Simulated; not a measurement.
# Molecular dynamics of BSiHF₄ (part 1 of 2)

- system: BSiHF₄, SMILES FB[Si](F)(F)F
- method: RKS r2SCAN-d3bjatm/6-31G*

The geometry comes from this level: PBE0-D4/def2-TZVP. Figures and captions count atoms from 1; the log counts them from 0 in places.

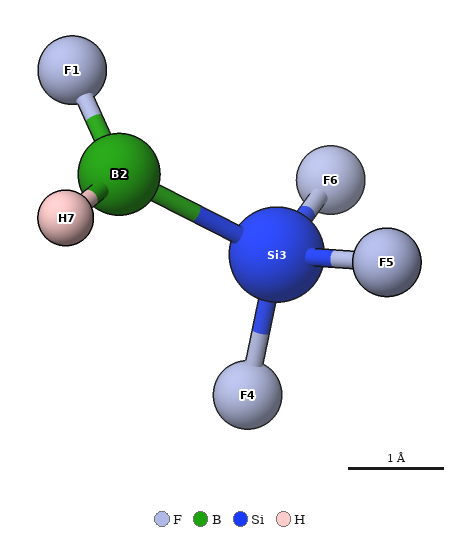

Fig. 1: The input geometry (ball-and-stick view, seen at a tilt; atoms are numbered from 1 in the order of the input).

**The input**
```yaml
crystal:
  periodic: [false, false, false]
  atoms:
    - {symbol: F, position_ang: [0.615116, -1.329056, 1.631132]}
    - {symbol: B, position_ang: [0.718749, -0.927224, 0.383872]}
    - {symbol: Si, position_ang: [-0.452958, 0.594564, -0.278401]}
    - {symbol: F, position_ang: [-1.353932, 0.112673, -1.485105]}
    - {symbol: F, position_ang: [0.438850, 1.789099, -0.805490]}
    - {symbol: F, position_ang: [-1.418336, 1.179539, 0.825419]}
    - {symbol: H, position_ang: [1.513712, -1.487494, -0.317025]}
basis:
  gaussian: {orbitals: "6-31G*"}
hamiltonian: {xc: {name: r2SCAN}, dispersion: d3bjatm}
md: {timestep: 0.5 fs, n_steps: 30, ensemble: nve, temperature: 1500, initial_velocities: maxwell_boltzmann, seed: 298}
```

Command:
```bash
dft run in.yaml --threads 4 --pin off --events-out ev --progress --plain --max-ram 10444MiB
```

**What the program printed**
```
Functional definition: r2SCAN
  name "r2SCAN"
  cite "Furness, Kaplan, Ning, Perdew & Sun, J. Phys. Chem. Lett. 11, 8208 (2020) doi:10.1021/acs.jpclett.0c02405"
  cite "Furness, Kaplan, Ning, Perdew & Sun, J. Phys. Chem. Lett. 11, 9248 (2020) doi:10.1021/acs.jpclett.0c03077"
  parent r2scan
  parameter k0 = 0.174
  parameter k1 = 0.065
  parameter a1 = 4.9479
  exchange = r2scan_x(k0 = k0, k1 = k1, a1 = a1)
  correlation = r2scan_c
895 factors; their error is unknown
mean field evaluation 1: about -19433.9511 eV, gradient 5.0e1 eV
mean field evaluation 2: about -19427.7461 eV, gradient 8.2e1 eV
mean field evaluation 4: about -19437.4000 eV, gradient 2.8e0 eV
mean field evaluation 8: about -19437.4221 eV, gradient 2.8e-2 eV
mean field evaluation 16: about -19437.3453 eV, gradient 1.4e-5 eV
mean field -19437.34532907 eV, -714.3092657376 hartree, gradient 1.4e-5 eV, S^2 0.000000; 0 other end points of the search recorded, 0 dependent functions left out
the calculation of the forces begins
reference -19437.34533881 eV, -714.3092660956 hartree; 28, 28 occupied and 68, 68 virtual orbitals, 895 factors
md step     0: t =     0.00 fs  T =  1500.0 K  F+E_penalty+E_count = -19437.37537021 eV  E_kin = 0.969450 eV  conserved = -19436.40592021 eV  (27 SCF iters)
these checks for a lower state are left out or cut short: starts, cluster_reference, orbital_swaps, neighbouring_geometries, increment
895 factors; their error is unknown
mean field -19437.33222383 eV, -714.3087841288 hartree, gradient 6.9e-6 eV, S^2 0.000000; 0 other end points of the search recorded, 0 dependent functions left out
the calculation of the forces begins
reference -19437.33223356 eV, -714.3087844864 hartree; 28, 28 occupied and 68, 68 virtual orbitals, 895 factors
md step     1: t =     0.50 fs  T =  1479.9 K  F+E_penalty+E_count = -19437.36228487 eV  E_kin = 0.956483 eV  conserved = -19436.40580168 eV  (29 SCF iters)
[... from here on the SCF iterations and repeated set-up lines of each step are left out, up to the last step ...]
md step     2: t =     1.00 fs  T =  1437.0 K  F+E_penalty+E_count = -19437.33427710 eV  E_kin = 0.928735 eV  conserved = -19436.40554247 eV  (29 SCF iters)
md step     3: t =     1.50 fs  T =  1377.1 K  F+E_penalty+E_count = -19437.29522957 eV  E_kin = 0.890017 eV  conserved = -19436.40521241 eV  (29 SCF iters)
md step     4: t =     2.00 fs  T =  1307.7 K  F+E_penalty+E_count = -19437.25009122 eV  E_kin = 0.845172 eV  conserved = -19436.40491885 eV  (29 SCF iters)
md step     5: t =     2.50 fs  T =  1235.6 K  F+E_penalty+E_count = -19437.20329720 eV  E_kin = 0.798542 eV  conserved = -19436.40475555 eV  (29 SCF iters)
md step     6: t =     3.00 fs  T =  1164.5 K  F+E_penalty+E_count = -19437.15738666 eV  E_kin = 0.752633 eV  conserved = -19436.40475350 eV  (29 SCF iters)
md step     7: t =     3.50 fs  T =  1094.9 K  F+E_penalty+E_count = -19437.11252621 eV  E_kin = 0.707659 eV  conserved = -19436.40486692 eV  (29 SCF iters)
md step     8: t =     4.00 fs  T =  1024.5 K  F+E_penalty+E_count = -19437.06715309 eV  E_kin = 0.662149 eV  conserved = -19436.40500396 eV  (31 SCF iters)
md step     9: t =     4.50 fs  T =   950.4 K  F+E_penalty+E_count = -19437.01930401 eV  E_kin = 0.614225 eV  conserved = -19436.40507922 eV  (31 SCF iters)
md step    10: t =     5.00 fs  T =   870.9 K  F+E_penalty+E_count = -19436.96788294 eV  E_kin = 0.562833 eV  conserved = -19436.40504965 eV  (31 SCF iters)
md step    11: t =     5.50 fs  T =   786.7 K  F+E_penalty+E_count = -19436.91333328 eV  E_kin = 0.508413 eV  conserved = -19436.40492073 eV  (31 SCF iters)
md step    12: t =     6.00 fs  T =   700.7 K  F+E_penalty+E_count = -19436.85760784 eV  E_kin = 0.452882 eV  conserved = -19436.40472610 eV  (31 SCF iters)
md step    13: t =     6.50 fs  T =   617.6 K  F+E_penalty+E_count = -19436.80368333 eV  E_kin = 0.399175 eV  conserved = -19436.40450863 eV  (31 SCF iters)
md step    14: t =     7.00 fs  T =   542.5 K  F+E_penalty+E_count = -19436.75492155 eV  E_kin = 0.350615 eV  conserved = -19436.40430610 eV  (31 SCF iters)
md step    15: t =     7.50 fs  T =   480.2 K  F+E_penalty+E_count = -19436.71448766 eV  E_kin = 0.310343 eV  conserved = -19436.40414453 eV  (31 SCF iters)
md step    16: t =     8.00 fs  T =   434.6 K  F+E_penalty+E_count = -19436.68492817 eV  E_kin = 0.280889 eV  conserved = -19436.40403920 eV  (32 SCF iters)
md step    17: t =     8.50 fs  T =   408.4 K  F+E_penalty+E_count = -19436.66791546 eV  E_kin = 0.263919 eV  conserved = -19436.40399691 eV  (27 SCF iters)
md step    18: t =     9.00 fs  T =   402.5 K  F+E_penalty+E_count = -19436.66412469 eV  E_kin = 0.260105 eV  conserved = -19436.40401920 eV  (31 SCF iters)
md step    19: t =     9.50 fs  T =   416.4 K  F+E_penalty+E_count = -19436.67320158 eV  E_kin = 0.269098 eV  conserved = -19436.40410360 eV  (32 SCF iters)
md step    20: t =    10.00 fs  T =   448.0 K  F+E_penalty+E_count = -19436.69379870 eV  E_kin = 0.289554 eV  conserved = -19436.40424472 eV  (31 SCF iters)
md step    21: t =    10.50 fs  T =   494.0 K  F+E_penalty+E_count = -19436.72367360 eV  E_kin = 0.319242 eV  conserved = -19436.40443166 eV  (31 SCF iters)
md step    22: t =    11.00 fs  T =   549.6 K  F+E_penalty+E_count = -19436.75987329 eV  E_kin = 0.355227 eV  conserved = -19436.40464645 eV  (31 SCF iters)
md step    23: t =    11.50 fs  T =   609.9 K  F+E_penalty+E_count = -19436.79903618 eV  E_kin = 0.394175 eV  conserved = -19436.40486144 eV  (31 SCF iters)
md step    24: t =    12.00 fs  T =   669.7 K  F+E_penalty+E_count = -19436.83784386 eV  E_kin = 0.432806 eV  conserved = -19436.40503782 eV  (31 SCF iters)
md step    25: t =    12.50 fs  T =   724.9 K  F+E_penalty+E_count = -19436.87361609 eV  E_kin = 0.468482 eV  conserved = -19436.40513404 eV  (31 SCF iters)
md step    26: t =    13.00 fs  T =   773.4 K  F+E_penalty+E_count = -19436.90493802 eV  E_kin = 0.499820 eV  conserved = -19436.40511811 eV  (31 SCF iters)
md step    27: t =    13.50 fs  T =   815.6 K  F+E_penalty+E_count = -19436.93210778 eV  E_kin = 0.527119 eV  conserved = -19436.40498898 eV  (31 SCF iters)
md step    28: t =    14.00 fs  T =   854.6 K  F+E_penalty+E_count = -19436.95709702 eV  E_kin = 0.552301 eV  conserved = -19436.40479562 eV  (31 SCF iters)
md step    29: t =    14.50 fs  T =   894.6 K  F+E_penalty+E_count = -19436.98278128 eV  E_kin = 0.578150 eV  conserved = -19436.40463120 eV  (30 SCF iters)
these checks for a lower state are left out or cut short: starts, cluster_reference, orbital_swaps, neighbouring_geometries, increment
895 factors; their error is unknown
mean field -19436.98145417 eV, -714.2958935816 hartree, gradient 7.7e-6 eV, S^2 0.000000; 0 other end points of the search recorded, 0 dependent functions left out
the calculation of the forces begins
reference -19436.98146391 eV, -714.2958939394 hartree; 28, 28 occupied and 68, 68 virtual orbitals, 895 factors
895 factors; their error is unknown
mean field evaluation 256: about -19437.0579 eV, gradient 5.1e-2 eV
mean field -19436.98145417 eV, -714.2958935816 hartree, gradient 1.0e-5 eV, S^2 0.000000; 1 other end points of the search recorded, 0 dependent functions left out
the calculation of the forces begins
reference -19436.98146391 eV, -714.2958939394 hartree; 28, 28 occupied and 68, 68 virtual orbitals, 895 factors
md step    30: t =    15.00 fs  T =   939.1 K  F+E_penalty+E_count = -19437.01154606 eV  E_kin = 0.606950 eV  conserved = -19436.40459566 eV  (29 SCF iters)
```

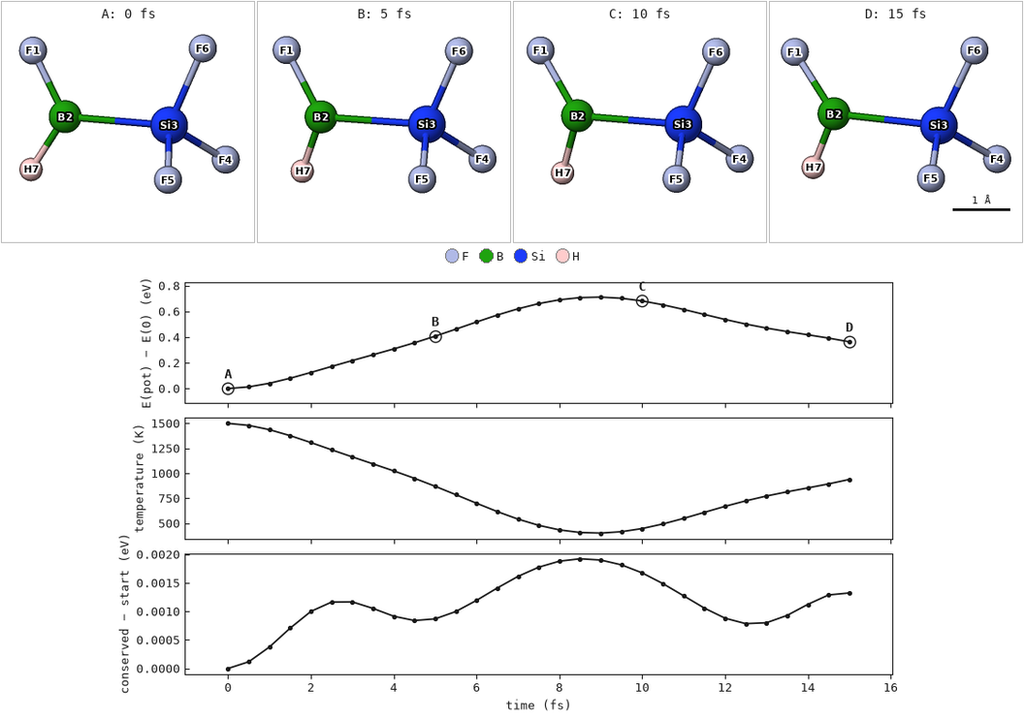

Fig. 2: Frames of the molecular dynamics (ball-and-stick, seen at a tilt) above the curves, on which the letters mark them. The trajectory kept here has 31 frames over 15 fs. The temperature starts at 1500 K, ranges from 402 to 1500 K and averages 620 K over the second half. The potential energy ends 0.364 eV above its first value. The conserved quantity stays within 0.0019 eV. After an unweighted best fit of the last frame on the first, the root-mean-square displacement is 0.13 Å, and H7 has moved furthest (0.22 Å).

```
Total energy: -19437.01155579 eV, -714.2969997958 hartree
Atom 0 at     0.695600    -1.418896     1.640288 Å, force     0.047768     0.999346    -0.321385 eV/Å
Atom 1 at     0.736818    -0.776356     0.465361 Å, force    -1.341924    -1.525274     0.643383 eV/Å
Atom 2 at    -0.488987     0.576509    -0.301856 Å, force     0.160765     1.098431     0.674764 eV/Å
Atom 3 at    -1.421855     0.103987    -1.510626 Å, force     0.399153    -0.055038     0.075633 eV/Å
Atom 4 at     0.503807     1.757375    -0.747362 Å, force    -0.205163    -0.171574    -0.441594 eV/Å
Atom 5 at    -1.442127     1.241806     0.774384 Å, force    -0.574628     0.195580     0.291231 eV/Å
Atom 6 at     1.311151    -1.321050    -0.362680 Å, force     1.514029    -0.541471    -0.922033 eV/Å
Dipole moment:     0.206273    -0.218980     0.011357 e Å
```

**Trajectory as extended XYZ (Å, eV, eV/Å), 28 of the 31 frames kept, from step=0 to step=30**
```
7
Properties=species:S:1:pos:R:3:forces:R:3 step=0 time_fs=0.0 energy=-19437.37537 temperature=1500.0
F     0.6151   -1.3291    1.6311   -0.0352  -0.1155   0.3725
B     0.7187   -0.9272    0.3839   -0.0410   0.1752  -0.3184
Si   -0.4530    0.5946   -0.2784    0.4284  -0.5361   0.1909
F    -1.3539    0.1127   -1.4851   -0.3757  -0.2188  -0.4993
F     0.4389    1.7891   -0.8055    0.3872   0.4945  -0.2101
F    -1.4183    1.1795    0.8254   -0.4061   0.2274   0.5101
H     1.5137   -1.4875   -0.3170    0.0423  -0.0267  -0.0456
7
Properties=species:S:1:pos:R:3:forces:R:3 step=1 time_fs=0.5 energy=-19437.36228 temperature=1479.9
F     0.6170   -1.3334    1.6331    0.0405  -0.0285   0.1869
B     0.7238   -0.9181    0.3857   -0.4867   0.2155   0.0031
Si   -0.4577    0.5939   -0.2785    0.8106  -0.4804   0.0933
F    -1.3552    0.1132   -1.4843   -0.4352  -0.2618  -0.5859
F     0.4413    1.7882   -0.8032    0.3159   0.4246  -0.2030
F    -1.4156    1.1796    0.8200   -0.6298   0.3509   0.7339
H     1.4799   -1.4799   -0.3281    0.3845  -0.2202  -0.2284
7
Properties=species:S:1:pos:R:3:forces:R:3 step=2 time_fs=1.0 energy=-19437.33428 temperature=1437.0
F     0.6188   -1.3377    1.6352    0.1170   0.0618  -0.0005
B     0.7288   -0.9089    0.3874   -0.9011   0.2453   0.3249
Si   -0.4624    0.5932   -0.2786    1.1932  -0.4250  -0.0108
F    -1.3564    0.1138   -1.4836   -0.4914  -0.3041  -0.6692
F     0.4439    1.7874   -0.8009    0.2434   0.3535  -0.1959
F    -1.4129    1.1796    0.8148   -0.8564   0.4780   0.9616
H     1.4469   -1.4728   -0.3397    0.6953  -0.4094  -0.4102
7
Properties=species:S:1:pos:R:3:forces:R:3 step=3 time_fs=1.5 energy=-19437.29523 temperature=1377.1
F     0.6207   -1.3420    1.6372    0.1928   0.1543  -0.1856
B     0.7336   -0.8997    0.3893   -1.2555   0.2435   0.6154
Si   -0.4669    0.5925   -0.2787    1.5710  -0.3700  -0.1201
F    -1.3578    0.1142   -1.4830   -0.5434  -0.3453  -0.7480
F     0.4464    1.7866   -0.7987    0.1706   0.2817  -0.1893
F    -1.4103    1.1798    0.8096   -1.0834   0.6074   1.1905
H     1.4157   -1.4666   -0.3524    0.9480  -0.5716  -0.5629
7
Properties=species:S:1:pos:R:3:forces:R:3 step=4 time_fs=2.0 energy=-19437.25009 temperature=1307.7
F     0.6226   -1.3463    1.6392    0.2662   0.2481  -0.3651
B     0.7381   -0.8904    0.3913   -1.5272   0.1886   0.8422
Si   -0.4713    0.5917   -0.2788    1.9395  -0.3156  -0.2337
F    -1.3592    0.1147   -1.4825   -0.5904  -0.3848  -0.8211
F     0.4490    1.7858   -0.7964    0.0984   0.2100  -0.1831
F    -1.4079    1.1800    0.8046   -1.3084   0.7376   1.4178
H     1.3867   -1.4619   -0.3663    1.1220  -0.6839  -0.6569
7
Properties=species:S:1:pos:R:3:forces:R:3 step=6 time_fs=3.0 energy=-19437.15739 temperature=1164.5
F     0.6265   -1.3547    1.6431    0.4002   0.4356  -0.6971
B     0.7461   -0.8717    0.3959   -1.7918  -0.1329   1.0138
Si   -0.4797    0.5901   -0.2790    2.6288  -0.2096  -0.4672
F    -1.3622    0.1154   -1.4818   -0.6662  -0.4567  -0.9464
F     0.4542    1.7843   -0.7921   -0.0413   0.0691  -0.1726
F    -1.4035    1.1807    0.7951   -1.7410   0.9934   1.8554
H     1.3370   -1.4574   -0.3990    1.2113  -0.6988  -0.5859
7
Properties=species:S:1:pos:R:3:forces:R:3 step=7 time_fs=3.5 energy=-19437.11253 temperature=1094.9
F     0.6285   -1.3589    1.6449    0.4585   0.5279  -0.8460
B     0.7495   -0.8624    0.3985   -1.8034  -0.3982   0.9508
Si   -0.4835    0.5892   -0.2792    2.9398  -0.1581  -0.5827
F    -1.3639    0.1157   -1.4816   -0.6939  -0.4883  -0.9967
F     0.4568    1.7836   -0.7899   -0.1073   0.0013  -0.1685
F    -1.4017    1.1812    0.7907   -1.9418   1.1144   2.0585
H     1.3164   -1.4576   -0.4175    1.1481  -0.5992  -0.4154
```

The run behind this (7 atoms in its input) needed 42 s of wall time on 4 threads of Arm Neoverse V2. The host was shared, so the time is rough. The program was a development build.
